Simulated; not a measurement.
Single-point calculation, with input and output: ZrS2 (part 1 of 2)

ZrS2 (slab, 12 atoms in the cell), computed with DFT, PBEsol, plane waves, PAW, Ueff = 6 eV on Zr d, no spin polarisation.

The structure derives from an entry of the Crystallography Open Database. Figures and captions count atoms from 1; the log counts them from 0 in places.

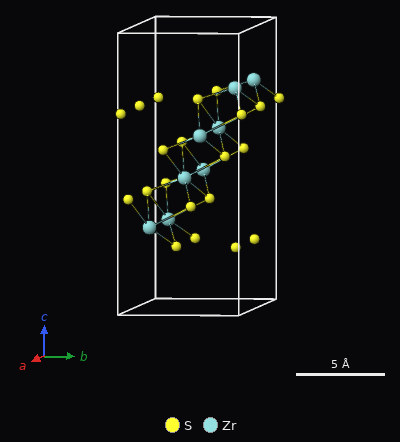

Figure 1. The structure (ball-and-stick view of the 2 × 1 repeat of the cell, with the vacuum cut short, seen slightly off an axis). Near neighbours in the crystal (not all of them lie inside the picture): S has 2 Zr at 2.46 Å; S has 1 Zr at 2.38 Å; Zr has 6 S at 2.38 to 2.83 Å; S has 3 Zr at 2.34 to 2.83 Å; Zr has 3 S at 2.34 to 2.40 Å.

Results in brief

```csv
quantity,value
outcome,converged
electrons treated,96
free energy,−23607.4105 eV
Fermi energy,0.677 eV
gap on the k-point mesh,none (metallic)
largest force (length of the vector),0.913 eV/Å
hardware,"1 thread of an Arm (aarch64) CPU, shared host"
wall time,3.4 min
peak memory,1.2 GiB
```

Notes

Settings chosen away from the usual ones: hamiltonian.hubbard set to {"sites": [{"species": "Zr", "l": "d", "u_eff": 6.0}], "double_counting": "amf"}.

Input file
```yaml
crystal:
  lattice:
    - [3.627831863, 0.0, 0.0]
    - [-1.8139159315, 6.6717547961, 0.0]
    - [0.0, 0.0, 24.9228572669]
  atoms:
    - { symbol: S, position: [0.176955346, 0.3561982819, 0.3120296315] }
    - { symbol: S, position: [0.4515177298, 0.8909654577, 0.3157509336] }
    - { symbol: Zr, position: [0.5990189787, 0.1995031538, 0.3636536249] }
    - { symbol: S, position: [0.7848128118, 0.5705262679, 0.4161876126] }
    - { symbol: S, position: [0.0460610179, 0.0934066336, 0.4370774754] }
    - { symbol: Zr, position: [0.2146628633, 0.4303267348, 0.4715500119] }
    - { symbol: S, position: [0.3956235268, 0.7920734753, 0.5255105048] }
    - { symbol: S, position: [0.6603650203, 0.3214731296, 0.5447440495] }
    - { symbol: Zr, position: [0.825907407, 0.6527423992, 0.5808567309] }
    - { symbol: S, position: [0.0128062797, 0.0264915435, 0.6345658641] }
    - { symbol: S, position: [0.2741173322, 0.5489865712, 0.6555696076] }
    - { symbol: Zr, position: [0.4409799046, 0.8829627874, 0.6847748315] }
basis:
  ecutwfc: 420
kpoints:
  mp_grid: { grid: [8, 4, 1] }
hamiltonian:
  xc: pbesol
  hubbard: { sites: [{ species: Zr, l: d, u_eff: 6.0 }], double_counting: amf }
scf:
  occupations: { method: gaussian, width: 0.05 }
output:
  forces: true
  eigenvalues: true
efield:
  axis: 3
  dipole_correction: true
  ramp_width: 0.04
```

Launched with:
```bash
dft run input.yaml --threads 1 --pin off --max-ram 3072MiB --backend cpu --events-out ev --progress --plain --runs-dir out
```

What the program printed
```
S: projections on atomic orbitals take those of the free atom [Ne] 3s2 3p4, of charge +0.00 (hamiltonian.pseudopotentials.projection_atoms); the dataset's partial waves leave at most 1.6e-7 of an orbital's norm unspanned inside its sphere
Zr: projections on atomic orbitals take those of the free atom [Ar 3d10] 4s2 4p6 4d2 5s2, of charge +0.00 (hamiltonian.pseudopotentials.projection_atoms); the dataset's partial waves leave at most 4.4e-6 of an orbital's norm unspanned inside its sphere
Engine: dft, aarch64-unknown-linux-gnu
Pseudopotentials: kind: paw
Pseudopotential: S, paw, valence charge 6, recommended cutoff 420 eV (normal), S.paw
Pseudopotential: Zr, paw, valence charge 12, recommended cutoff 420 eV (normal), Zr.paw
Functional definition: PBEsol
  exchange = pbesol_x
  correlation = pbesol_c
Crystal: 12 atoms, lattice volume = 603.233 Å³
Basis set: ecut = 420 eV, 11795 PW (Γ), exchange–correlation on 50×96×360 points (8 copies of the dense FFT grid, shifted against one another)
Bands: 60, of which v1, the nominal top of the filled ones, is band 48 counted from 1 (47 counted from 0)
Symmetry: 1 space group operations
Space group: P1 (ITA 1), of the structure as read, at distance tolerance 8.4e-5 Å
k-points: 18 of 32 (time reversal used)
Non-local potential: S, projectors of the file, l = 0: 2, l = 1: 2, l = 2: 2
Non-local potential: Zr, projectors of the file, l = 0: 3, l = 1: 2, l = 2: 2, l = 3: 2
PAW form: soft (Blöchl's): semilocal exchange-correlation on the pseudo side does not see the compensation charge
PAW frozen core: S, regenerated for the run's functional, and the local potential with it (the file was generated under x = pbe(κ = 0.804, μ = 0.2195149727645171), c = pbe(β = 0.06672455060314922))
PAW frozen core: Zr, regenerated for the run's functional, and the local potential with it (the file was generated under x = pbe(κ = 0.804, μ = 0.2195149727645171), c = pbe(β = 0.06672455060314922))
PAW one-centre angular grid: S, 110 points (default); XC on 64 Gauss nodes
PAW one-centre angular grid: Zr, 590 points (default); XC on 64 Gauss nodes
Initial density: superposition of atomic densities (neutral atoms: chi_scale 0, normalization atom)
Initial wavefunctions: pseudopotential atomic-orbital guess
Functional: x = pbesol(κ = 0.804, μ = 0.12345679012345678), c = pbesol(β = 0.046)
```
